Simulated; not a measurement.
## LiMgVO4 (Cmcm): V_O (site 1), q = −1

Aim: the structure, spin and electronic states of V_O (site 1) in LiMgVO4 (Cmcm) with charge −1. The model is a cell of 56 host atoms with 1 O taken out.

Calculated with an electronic-structure code; plane-wave PAW DFT, PBEsol; relaxation and single points of a defect supercell at fixed charge in a uniform background.

**1. The starting structure**

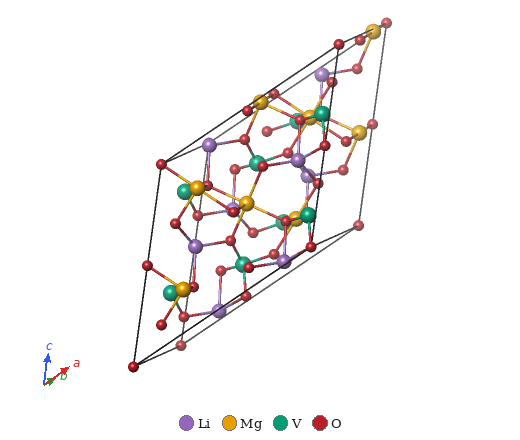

The cell as given, slightly off an axis (lithium purple, magnesium orange, vanadium teal, oxygen red). Bonds to atoms that aren't drawn are left out. Some periodic images of atoms are drawn too.

The cell holds 55 atoms: 8 Li, 8 Mg, 8 V and 31 O. Its edges and angles: a = 10.594 Å, b = 8.385 Å, c = 10.248 Å, α = 68.5°, β = 47.4°, γ = 64.1°. It derives from LiMgVO4 (space group Cmcm). Nearest the centre at fractional (0.758, 0.492, 0.262): V23 at 1.75 Å, Li7 at 2.08 Å, Mg15 at 2.12 Å, Mg9 at 2.12 Å, O51 at 2.75 Å, O38 at 2.82 Å, O43 at 2.82 Å, O48 at 2.86 Å. The cell carries charge −1.

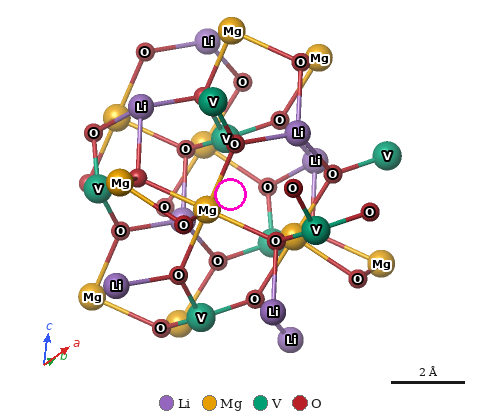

The atoms within 5 Å of the centre. A ring marks the centre wherever it is empty.

Screening for the image-charge correction: ε∞ = (3.63, 3.69, 3.60), ε0 = (12.15, 8.58, 7.38), from a response run on this crystal (DFPT, PBEsol) at that run's own cell.

The cell's shortest repeat is 8.4 Å.

Spin is on, and the cell's moment is fixed at 1 μB.

**2. Relaxing the atoms, PBEsol**

Random displacements of about 0.05 Å break the site symmetry at the start, so that the relaxation can reach a distorted minimum if there is one. Forces are taken at one point at (¼, ¼, ¼). The cell holds 1 electron more than the neutral one, with a uniform background that keeps it neutral on the whole. The electron count is odd, so at least one spin is unpaired; this run locks the moment at 1 μB.

Contents of qm1_M1.relax/input.yaml:

```yaml
crystal:
  lattice:
    - [0.0, 8.5717248, 6.22503206]
    - [5.61714234, 0.0, 6.22503206]
    - [5.61714234, 8.5717248, 0.0]
  atoms:
    - { symbol: Li, position: [0.4561773, 0.2938227, 0.2061773] }
    - { symbol: Li, position: [0.4561773, 0.2938227, 0.7061773] }
    - { symbol: Li, position: [0.9561773, 0.7938227, 0.2061773] }
    - { symbol: Li, position: [0.9561773, 0.7938227, 0.7061773] }
    - { symbol: Li, position: [0.0438227, 0.2061773, 0.2938227] }
    - { symbol: Li, position: [0.0438227, 0.2061773, 0.7938227] }
    - { symbol: Li, position: [0.5438227, 0.7061773, 0.2938227] }
    - { symbol: Li, position: [0.5438227, 0.7061773, 0.7938227] }
    - { symbol: Mg, position: [0.0, 0.5, 0.0] }
    - { symbol: Mg, position: [0.0, 0.5, 0.5] }
    - { symbol: Mg, position: [0.5, 0.0, 0.0] }
    - { symbol: Mg, position: [0.5, 0.0, 0.5] }
    - { symbol: Mg, position: [0.25, 0.75, 0.25] }
    - { symbol: Mg, position: [0.25, 0.75, 0.75] }
    - { symbol: Mg, position: [0.75, 0.25, 0.25] }
    - { symbol: Mg, position: [0.75, 0.25, 0.75] }
    - { symbol: V, position: [0.30234376, 0.44765624, 0.05234376] }
    - { symbol: V, position: [0.30234376, 0.44765624, 0.55234376] }
    - { symbol: V, position: [0.80234376, 0.94765624, 0.05234376] }
    - { symbol: V, position: [0.80234376, 0.94765624, 0.55234376] }
    - { symbol: V, position: [0.19765624, 0.05234376, 0.44765624] }
    - { symbol: V, position: [0.19765624, 0.05234376, 0.94765624] }
    - { symbol: V, position: [0.69765624, 0.55234376, 0.44765624] }
    - { symbol: V, position: [0.69765624, 0.55234376, 0.94765624] }
    - { symbol: O, position: [0.35567399, 0.61446977, 0.38553023] }
    - { symbol: O, position: [0.35567399, 0.61446977, 0.88553023] }
    - { symbol: O, position: [0.85567399, 0.11446977, 0.38553023] }
    - { symbol: O, position: [0.85567399, 0.11446977, 0.88553023] }
    - { symbol: O, position: [0.25754378, 0.99245622, 0.26235582] }
    - { symbol: O, position: [0.25754378, 0.99245622, 0.76235582] }
    - { symbol: O, position: [0.75754378, 0.49245622, 0.76235582] }
    - { symbol: O, position: [0.24245622, 0.50754378, 0.23764418] }
    - { symbol: O, position: [0.24245622, 0.50754378, 0.73764418] }
    - { symbol: O, position: [0.74245622, 0.00754378, 0.23764418] }
    - { symbol: O, position: [0.74245622, 0.00754378, 0.73764418] }
    - { symbol: O, position: [0.36446977, 0.10567399, 0.39432601] }
    - { symbol: O, position: [0.36446977, 0.10567399, 0.89432601] }
    - { symbol: O, position: [0.86446977, 0.60567399, 0.39432601] }
    - { symbol: O, position: [0.86446977, 0.60567399, 0.89432601] }
    - { symbol: O, position: [0.14432601, 0.88553023, 0.11446977] }
    - { symbol: O, position: [0.14432601, 0.88553023, 0.61446977] }
    - { symbol: O, position: [0.64432601, 0.38553023, 0.11446977] }
    - { symbol: O, position: [0.64432601, 0.38553023, 0.61446977] }
    - { symbol: O, position: [0.48764418, 0.26235582, 0.49245622] }
    - { symbol: O, position: [0.48764418, 0.26235582, 0.99245622] }
    - { symbol: O, position: [0.98764418, 0.76235582, 0.49245622] }
    - { symbol: O, position: [0.98764418, 0.76235582, 0.99245622] }
    - { symbol: O, position: [0.01235582, 0.23764418, 0.00754378] }
    - { symbol: O, position: [0.01235582, 0.23764418, 0.50754378] }
    - { symbol: O, position: [0.51235582, 0.73764418, 0.00754378] }
    - { symbol: O, position: [0.51235582, 0.73764418, 0.50754378] }
    - { symbol: O, position: [0.13553023, 0.39432601, 0.10567399] }
    - { symbol: O, position: [0.13553023, 0.39432601, 0.60567399] }
    - { symbol: O, position: [0.63553023, 0.89432601, 0.10567399] }
    - { symbol: O, position: [0.63553023, 0.89432601, 0.60567399] }
  host:
    repeats: [1, 1, 1]
    atoms:
      - { symbol: Li, position: [0.4561773, 0.2938227, 0.2061773] }
      - { symbol: Li, position: [0.4561773, 0.2938227, 0.7061773] }
      # ... 54 more atoms of the perfect host
total_charge: -1
basis:
  ecutwfc: 420
  xc_grid: 2
hamiltonian:
  xc: pbesol
kpoints:
  mp_grid: { grid: [1, 1, 1], shift: [0.25, 0.25, 0.25] }
magnetization:
  spin_polarized: true
  initial_magnetization: 1
  spin_locking: { lock_magnetization: hard }
scf:
  occupations: { method: fixed }
  max_iter: 100
output:
  forces: true
  charged_corrections:
    epsilon: [3.63, 3.69, 3.6]
    static_epsilon: [12.15, 8.58, 7.38]
    defect_position: [0.757544, 0.492456, 0.262356]
relax:
  f_tol: 0.02
  max_steps: 80
  random_displacement: { amplitude: 0.05, seed: 4609 }
checkpoint:
  write: "../qm1_M1.relax.run"
  compress: false
  write_wavefunctions: true
  write_every: 100000
```

The run is started by

```console
$ dft run input.yaml --threads 4 --pin off --max-ram 7536MiB --backend cpu --events-out ev --progress --plain --runs-dir out
```

Numbers of over 12 decimals in the logs are rounded to 6 here.

The program printed:

```text
[... repeated set-up lines and file paths are left out, and long positions are rounded to six places ...]
Engine: dft, aarch64-unknown-linux-gnu
Pseudopotentials: kind: paw
Pseudopotential: Li, paw, valence charge 3, recommended cutoff 420 eV (normal), Li.paw
Pseudopotential: Mg, paw, valence charge 10, recommended cutoff 420 eV (normal), Mg.paw
Pseudopotential: V, paw, valence charge 13, recommended cutoff 420 eV (normal), V.paw
Pseudopotential: O, paw, valence charge 6, recommended cutoff 420 eV (normal), O.paw
Functional definition: PBEsol
  exchange = pbesol_x
  correlation = pbesol_c
Crystal: 55 atoms, lattice volume = 599.453 Å³
Basis set: ecut = 420 eV, 11639 PW (Γ), exchange–correlation on 144×120×144 points (8 copies of the dense FFT grid, shifted against one another)
Bands: 253, of which v1, the nominal top of the filled ones, is band 198 counted from 1 (197 counted from 0)
Symmetry: 1 space group operations
k-points: 1
Non-local potential: Li, projectors of the file, l = 0: 3, l = 1: 2, l = 2: 1
Non-local potential: Mg, projectors of the file, l = 0: 3, l = 1: 2, l = 2: 1
Non-local potential: V, projectors of the file, l = 0: 3, l = 1: 2, l = 2: 3, l = 3: 1
Non-local potential: O, projectors of the file, l = 0: 2, l = 1: 2, l = 2: 1
PAW form: soft (Blöchl's): semilocal exchange-correlation on the pseudo side does not see the compensation charge
PAW frozen core: Mg, regenerated for the run's functional, and the local potential with it (the file was generated under x = pbe(κ = 0.804, μ = 0.219515), c = pbe(β = 0.066725))
PAW frozen core: V, regenerated for the run's functional, and the local potential with it (the file was generated under x = pbe(κ = 0.804, μ = 0.219515), c = pbe(β = 0.066725))
PAW frozen core: O, regenerated for the run's functional, and the local potential with it (the file was generated under x = pbe(κ = 0.804, μ = 0.219515), c = pbe(β = 0.066725))
PAW one-centre angular grid: Li, 110 points (default); XC on 64 Gauss nodes
PAW one-centre angular grid: Mg, 110 points (default); XC on 64 Gauss nodes
PAW one-centre angular grid: V, 590 points (default); XC on 64 Gauss nodes
PAW one-centre angular grid: O, 110 points (default); XC on 64 Gauss nodes
Initial density: superposition of atomic densities (chi_scale 0.1, normalization cell, long waves kept (reshape's long-wave potential 0.25 eV rms))
Starting moments: Σ|m| = 1 μB on 55 of 55 sites
Initial wavefunctions: pseudopotential atomic-orbital guess
Functional: x = pbesol(κ = 0.804, μ = 0.123457), c = pbesol(β = 0.046)
SCF iter   1: F=—  HF=-57447.046479 eV  |F-HF|=—  |Δ(HF+E_count)|=         —  Δρ=5.45e-2 (↑5.45e-2 ↓4.54e-2)  dr2=7.78e1  dr2_m=5.36e-1  M=1.000 μB ∫|m|=1.062 μB  β_m=0.30  ethr=3.10e-3  ⟨swp⟩=4.0  Hψ=1592  notcnv=0  defer=94
preconditioner: auto → Resta (q_TF=auto, 2.545 Å⁻¹)  ε∞=5.7  [insulator: Δε(μ)=0.464 eV  Ē_g=11.135 eV  n_scr=174 (ndim 8)  ℏωp=24.0 eV  f_vac=0.000  ε∞_Penn≈5.7]
spin=Collinear: Resta preconditioning applied to the charge; magnetization (m = ρ↑ − ρ↓) channel mixes plain (no charge-response kernel on spin).
SCF iter   2: F=—  HF=-57440.925397 eV  |F-HF|=—  |Δ(HF+E_count)|=    6.12e0  Δρ=3.28e-2 (↑3.28e-2 ↓3.05e-2)  dr2=2.29e1  dr2_m=2.18e-1  M=1.000 μB ∫|m|=1.050 μB  β_m=0.28  ethr=3.10e-3  ⟨swp⟩=2.0  Hψ=918  notcnv=0  defer=95
SCF iter   3: F=—  HF=-57438.403167 eV  |F-HF|=—  |Δ(HF+E_count)|=    2.52e0  Δρ=1.88e-2 (↑1.85e-2 ↓1.88e-2)  dr2=7.34e0  dr2_m=6.35e-2  M=1.000 μB ∫|m|=1.044 μB  β_m=0.45  ethr=3.10e-3  ⟨swp⟩=2.0  Hψ=812  notcnv=0  defer=85
SCF iter   4: F=—  HF=-57438.212848 eV  |F-HF|=—  |Δ(HF+E_count)|=   1.90e-1  Δρ=2.47e-2 (↑2.47e-2 ↓1.35e-2)  dr2=1.04e1  dr2_m=3.43e-1  M=1.000 μB ∫|m|=1.185 μB  β_m=0.40  ethr=1.86e-3  ⟨swp⟩=3.0  Hψ=840  notcnv=0  defer=104
SCF iter   5: F=—  HF=-57437.546720 eV  |F-HF|=—  |Δ(HF+E_count)|=   6.66e-1  Δρ=1.69e-2 (↑1.69e-2 ↓6.32e-3)  dr2=4.53e0  dr2_m=2.33e-1  M=1.000 μB ∫|m|=1.201 μB  β_m=0.39  ethr=1.86e-3  ⟨swp⟩=3.0  Hψ=1189  notcnv=0  defer=89
SCF iter   6: F=—  HF=-57437.452048 eV  |F-HF|=—  |Δ(HF+E_count)|=   9.47e-2  Δρ=1.18e-2 (↑1.18e-2 ↓3.85e-3)  dr2=1.84e0  dr2_m=1.28e-1  M=1.000 μB ∫|m|=1.214 μB  β_m=0.32  ethr=1.15e-3  ⟨swp⟩=2.5  Hψ=995  notcnv=0  defer=92
SCF iter   7: F=—  HF=-57437.366706 eV  |F-HF|=—  |Δ(HF+E_count)|=   8.53e-2  Δρ=5.95e-3 (↑5.95e-3 ↓2.26e-3)  dr2=3.97e-1  dr2_m=4.38e-2  M=1.000 μB ∫|m|=1.189 μB  β_m=0.38  ethr=4.65e-4  ⟨swp⟩=2.0  Hψ=442  notcnv=0  defer=101
SCF iter   8: F=—  HF=-57437.395316 eV  |F-HF|=—  |Δ(HF+E_count)|=   2.86e-2  Δρ=8.33e-3 (↑8.33e-3 ↓1.98e-3)  dr2=8.18e-1  dr2_m=8.07e-2  M=1.000 μB ∫|m|=1.222 μB  β_m=0.30  ethr=1.01e-4  ⟨swp⟩=2.5  Hψ=621  notcnv=0  defer=105
SCF iter   9: F=—  HF=-57437.383027 eV  |F-HF|=—  |Δ(HF+E_count)|=   1.23e-2  Δρ=3.83e-3 (↑3.83e-3 ↓1.09e-3)  dr2=1.74e-1  dr2_m=1.81e-2  M=1.000 μB ∫|m|=1.211 μB  β_m=0.33  ethr=1.01e-4  ⟨swp⟩=2.0  Hψ=496  notcnv=0  defer=95
SCF iter  10: F=—  HF=-57437.385423 eV  |F-HF|=—  |Δ(HF+E_count)|=   2.40e-3  Δρ=2.70e-3 (↑2.70e-3 ↓1.03e-3)  dr2=9.85e-2  dr2_m=6.77e-3  M=1.000 μB ∫|m|=1.214 μB  β_m=0.27  ethr=4.41e-5  ⟨swp⟩=2.0  Hψ=564  notcnv=0  defer=107
SCF iter  11: F=—  HF=-57437.383726 eV  |F-HF|=—  |Δ(HF+E_count)|=   1.70e-3  Δρ=9.79e-4 (↑9.79e-4 ↓5.86e-4)  dr2=1.14e-2  dr2_m=1.27e-3  M=1.000 μB ∫|m|=1.215 μB  β_m=0.30  ethr=2.49e-5  ⟨swp⟩=2.0  Hψ=493  notcnv=0  defer=96
SCF iter  12: F=—  HF=-57437.384714 eV  |F-HF|=—  |Δ(HF+E_count)|=   9.87e-4  Δρ=9.96e-4 (↑9.96e-4 ↓4.00e-4)  dr2=1.08e-2  dr2_m=1.37e-3  M=1.000 μB ∫|m|=1.219 μB  β_m=0.30  ethr=2.89e-6  ⟨swp⟩=2.0  Hψ=601  notcnv=0  defer=107
SCF iter  13: F=—  HF=-57437.385568 eV  |F-HF|=—  |Δ(HF+E_count)|=   8.54e-4  Δρ=5.65e-4 (↑5.65e-4 ↓2.74e-4)  dr2=4.37e-3  dr2_m=3.10e-4  M=1.000 μB ∫|m|=1.220 μB  β_m=0.26  ethr=2.74e-6  ⟨swp⟩=2.0  Hψ=618  notcnv=0  defer=107
SCF iter  14: F=—  HF=-57437.386287 eV  |F-HF|=—  |Δ(HF+E_count)|=   7.19e-4  Δρ=3.32e-4 (↑3.32e-4 ↓1.14e-4)  dr2=1.33e-3  dr2_m=1.61e-4  M=1.000 μB ∫|m|=1.221 μB  β_m=0.26  ethr=1.11e-6  ⟨swp⟩=1.0  Hψ=506  notcnv=0  defer=97
SCF iter  15: F=—  HF=-57437.386360 eV  |F-HF|=—  |Δ(HF+E_count)|=   7.21e-5  Δρ=1.90e-4 (↑1.90e-4 ↓1.05e-4)  dr2=4.20e-4  dr2_m=4.49e-5  M=1.000 μB ∫|m|=1.222 μB  β_m=0.33  ethr=3.37e-7  ⟨swp⟩=2.0  Hψ=485  notcnv=0  defer=100
SCF iter  16: F=—  HF=-57437.386353 eV  |F-HF|=—  |Δ(HF+E_count)|=   6.27e-6  Δρ=1.00e-4 (↑1.00e-4 ↓5.69e-5)  dr2=1.33e-4  dr2_m=1.38e-5  M=1.000 μB ∫|m|=1.222 μB  β_m=0.37  ethr=1.06e-7  ⟨swp⟩=2.0  Hψ=546  notcnv=0  defer=98
[...]
SCF iter   9: F=—  HF=-57438.686111 eV  |F-HF|=—  |Δ(HF+E_count)|=   3.69e-6  Δρ=3.79e-5 (↑3.79e-5 ↓1.80e-5)  dr2=2.11e-5  dr2_m=1.14e-6  M=1.000 μB ∫|m|=1.217 μB  β_m=0.29  ethr=3.32e-9  ⟨swp⟩=2.0  Hψ=781  notcnv=0  defer=80
SCF iter  10: F=—  HF=-57438.686111 eV  |F-HF|=—  |Δ(HF+E_count)|=   8.76e-8  Δρ=1.63e-5 (↑1.63e-5 ↓1.23e-5)  dr2=4.54e-6  dr2_m=1.39e-7  M=1.000 μB ∫|m|=1.217 μB  β_m=0.27  ethr=3.32e-9  ⟨swp⟩=2.0  Hψ=615  notcnv=0  defer=80
SCF iter  11: F=—  HF=-57438.686111 eV  |F-HF|=—  |Δ(HF+E_count)|=   6.37e-7  Δρ=7.41e-6 (↑7.41e-6 ↓4.90e-6)  dr2=8.86e-7  dr2_m=3.59e-8  M=1.000 μB ∫|m|=1.217 μB  β_m=0.28  ethr=1.15e-9  ⟨swp⟩=2.0  Hψ=780  notcnv=0  defer=80
SCF iter  12: F=—  HF=-57438.686111 eV  |F-HF|=—  |Δ(HF+E_count)|=   9.95e-8  Δρ=5.15e-6 (↑5.15e-6 ↓3.71e-6)  dr2=4.01e-7  dr2_m=1.99e-8  M=1.000 μB ∫|m|=1.217 μB  β_m=0.37  ethr=2.24e-10  ⟨swp⟩=2.0  Hψ=428  notcnv=0  defer=80
SCF iter  13: F=—  HF=-57438.686111 eV  |F-HF|=—  |Δ(HF+E_count)|=   1.30e-7  Δρ=5.19e-6 (↑5.19e-6 ↓2.72e-6)  dr2=4.16e-7  dr2_m=1.87e-8  M=1.000 μB ∫|m|=1.217 μB  β_m=0.35  ethr=1.02e-10  ⟨swp⟩=2.0  Hψ=698  notcnv=0  defer=80
SCF iter  14: F=—  HF=-57438.686112 eV  |F-HF|=—  |Δ(HF+E_count)|=   2.77e-8  Δρ=5.29e-6 (↑5.29e-6 ↓1.94e-6)  dr2=3.81e-7  dr2_m=2.71e-8  M=1.000 μB ∫|m|=1.217 μB  β_m=0.30  ethr=1.02e-10  ⟨swp⟩=2.0  Hψ=614  notcnv=0  defer=80
iter 15 did not close the SCF: its close was put off for a magnetic moment that had not settled (scf_convergence_deferred on its scf_iter line)
SCF iter  15: F=-57438.686111 eV  HF=-57438.686112 eV  |F-HF|=5.22e-8  |Δ(HF+E_count)|=   1.99e-8  Δρ=2.62e-6 (↑2.62e-6 ↓1.29e-6)  dr2=8.88e-8  dr2_m=5.93e-9  M=1.000 μB ∫|m|=1.217 μB  β_m=0.30  ethr=2.53e-11  ⟨swp⟩=2.0  Hψ=1334  notcnv=0
SCF iter  16: F=—  HF=-57438.686112 eV  |F-HF|=—  |Δ(HF+E_count)|=   7.76e-9  Δρ=3.06e-6 (↑3.06e-6 ↓1.01e-6)  dr2=1.23e-7  dr2_m=8.98e-9  M=1.000 μB ∫|m|=1.217 μB  β_m=0.23  ethr=2.25e-11  ⟨swp⟩=2.0  Hψ=613  notcnv=0  defer=80
iter 17 did not close the SCF: its close was put off for a magnetic moment that had not settled (scf_convergence_deferred on its scf_iter line)
SCF iter  17: F=-57438.686112 eV  HF=-57438.686112 eV  |F-HF|=5.75e-9  |Δ(HF+E_count)|=   2.71e-9  Δρ=1.20e-6 (↑1.20e-6 ↓9.15e-7)  dr2=1.89e-8  dr2_m=9.29e-10  M=1.000 μB ∫|m|=1.217 μB  β_m=0.25  ethr=2.25e-11  ⟨swp⟩=1.0  Hψ=940  notcnv=0
SCF iter  18: F=-57438.686112 eV  HF=-57438.686112 eV  |F-HF|=1.64e-9  |Δ(HF+E_count)|=   2.53e-9  Δρ=7.99e-7 (↑7.99e-7 ↓7.14e-7)  dr2=8.65e-9  dr2_m=3.27e-10  M=1.000 μB ∫|m|=1.217 μB  ethr=4.79e-12  ⟨swp⟩=1.0  Hψ=942  notcnv=0
SCF 10 converged in 18 iterations: F = -57438.686112 eV  dr2 = 8.65e-9
relax step  10: F+E_penalty+E_count = -57438.68611153 eV  Δ(F+E_penalty+E_count) = -5.831e-4 eV  max|allowed force component| = 7.495e-3 eV/Å  Δτ_max = 0.0269 Å  (18 SCF iters, accepted)
NSCF: frozen V_eff on 1 k-points
the band table was solved once a step of the walk had ended and its energy, with any forces and stress, was formed, with the checks that follow a solve (2011 applications of the Hamiltonian). They found nothing against the state; [...]
SCF converged after 18 iterations
Stability checked in part: among states of this total moment the steps that led to this state did not find it unstable. No probe was made; neither looks for a lower state of another moment (fixed_total_moment; see scf.lower_state_search)
Magnetization: 1.0000 μB (198.0000 up, 197.0000 down)
Absolute magnetization: 1.2235 μB (∫|ρ↑−ρ↓|, with the PAW one-centre terms)
Spin contamination: 0.0036 ħ² per cell (⟨S²⟩ above its minimum at these occupations)
Per-site moments (μB) at R_I (Å): [(0.000602279, 0.795880), (0.000408951, 0.782697), (0.000436576, 0.783565), [... 52 left out ...]
Free energy (F): -57438.686112 eV
Harris-Foulkes:  -57438.686112 eV  (|F-HF|=1.64e-9)
Internal energy: -57438.686112 eV  (E = F + TS)
E sigma→0 (E₀):  -57438.686112 eV
Fermi energy:    8.630094 (↑ 8.630094, ↓ 7.665943) eV
--- Per-component energies (eV) ---
  E_band       = -5832.410175
  E_kinetic    = 8930.154945
  E_local      = -36330.950203  (includes V_loc(G=0)·N_el)
  E_nonlocal   = 1615.375374
  E_hartree    = 13781.469782
  E_xc         = -3625.462596
  E_vxc        = -4646.459291  (∫ρ·V_xc dr)
  E_paw        = -15803.673614  (= ΣΔE_a)
  E_vpaw       = -2963.548878  (= ΣTr[D̂ρ^β])
  E_aug_tail   = 0.078841  (compensation charges beyond the density's cutoff)
  E_ewald      = -26008.440896
  E_core_change = 2.762256  (= ΣΔE_core)
  E_smearing   = -0.000000  (= −TS)
  E_closure    = -0.000000  (closes the sum)
  E_deformation_potential = -15.511537  (in the stress; not in F)
  Σ components = -57438.686112   (vs F -57438.686112, Δ=0.00e0)
--- Forces (eV/Å), atoms counted from 1 ---
  atom   1  Li     0.00018245     0.00021126     0.00197753
  atom   2  Li     0.00071400     0.00012919     0.00587449
  [... 4 atoms left out ...]
  atom   7  Li     0.00041811    -0.00100578     0.00027328
  [... 1 atom left out ...]
  atom   9  Mg     0.00086392     0.00105208    -0.00237306
  [... 5 atoms left out ...]
  atom  15  Mg     0.00140416     0.00032956     0.00209798
  [... 7 atoms left out ...]
  atom  23  V     -0.00036482     0.00059691    -0.00006765
  [... 3 atoms left out ...]
  atom  27  O     -0.00030767    -0.00013104    -0.00074272
  [... 10 atoms left out ...]
  atom  38  O      0.00049496    -0.00423196    -0.00180073
  [... 4 atoms left out ...]
  atom  43  O     -0.00072561    -0.00440414     0.00206872
  [... 4 atoms left out ...]
  atom  48  O     -0.00481400     0.00327487     0.00038630
  [... 2 atoms left out ...]
  atom  51  O      0.00213143    -0.00106329     0.00029476
  atom  52  O     -0.00070768     0.00118696     0.00076738
  [... 3 atoms left out ...]
  max |Σ_I F_I| component: 7.76e-5 eV/Å
--- Charged-cell corrections in eV (Makov–Payne, q = -1.000 e, ε = [12.150, 8.580, 7.380]) ---
  F (periodic)     = -57438.686112  (uncorrected; the corrections below are reported, never added to it)
  E_corr1          = +0.266744  (monopole, q²α_M/2ε̄L, of the cell on which ε is isotropic)
  F Makov-Payne    = -57438.419367  (F + E_corr1; no measured alignment; for a localised charge, not one spread in a band: unchecked)
  no potential alignment in this run, which stands beside a crystal: run the host's input off dft write-host-input, and read the two finished runs by dft place-levels (neither reads a slab, a wire or a sheet, whose cell leaves a vacuum)
--- Band table (eV) ---
  k-point 0 ↑: bands = ["-67.0483", "-67.0464", "-66.8622", "-66.8593", [... 245 left out ...] "14.9809", "15.1264", "15.3103", "15.4905"]
  k-point 0 ↓: bands = ["-67.0478", "-67.0459", "-66.8617", "-66.8589", [... 245 left out ...] "14.9999", "15.1419", "15.3233", "15.5035"]
--- Relaxed structure (10 steps of the walk, 8 accepted, 0 SCFs on fresh bases) ---
  F+E_penalty+E_count = -57438.68611153 eV   max|allowed force component| = 7.495e-3 eV/Å
  atoms:
    - { symbol: Li, position: [0.458773, 0.293143, 0.201921] }
    - { symbol: Li, position: [0.462097, 0.290696, 0.698027] }
    [... 4 atoms left out ...]
    - { symbol: Li, position: [0.512071, 0.738115, 0.311391] }
    [... 1 atom left out ...]
    - { symbol: Mg, position: [0.016258, 0.497115, -0.014106] }
    [... 5 atoms left out ...]
    - { symbol: Mg, position: [0.752831, 0.234367, 0.249371] }
    [... 7 atoms left out ...]
    - { symbol: V, position: [0.687943, 0.561756, 0.468965] }
    [... 3 atoms left out ...]
    - { symbol: O, position: [0.858113, 0.111420, 0.382975] }
    [... 10 atoms left out ...]
    - { symbol: O, position: [0.874600, 0.600935, 0.386375] }
    [... 4 atoms left out ...]
    - { symbol: O, position: [0.649018, 0.375005, 0.612105] }
    [... 4 atoms left out ...]
    - { symbol: O, position: [0.008263, 0.242099, 0.012721] }
    [... 2 atoms left out ...]
    - { symbol: O, position: [0.506399, 0.744008, 0.504712] }
    - { symbol: O, position: [0.139081, 0.391109, 0.101920] }
    [... 3 atoms left out ...]
```

Run time: 5.4 min. Hardware: 4 threads of Arm Neoverse V1, shared host; peak memory 2 GiB.

(Continued in part 2 of 2.)

[Logs are printed without paths, hosts, clocks, repeated set-up lines and the standing remarks that a program may print on its own settings, such as how far it seeks lower states.]

[Hosts, paths, dates, database ids (printed as entryN), source tags and the programs' standing remarks are cut or masked in the printed files.]

[A defect's name tells the site on which it was built; relaxed atoms can leave that site.]

[For some hosts the program warned that the k-mesh of the response run may be too coarse for force constants and the static dielectric constant; such warnings are not shown here.]
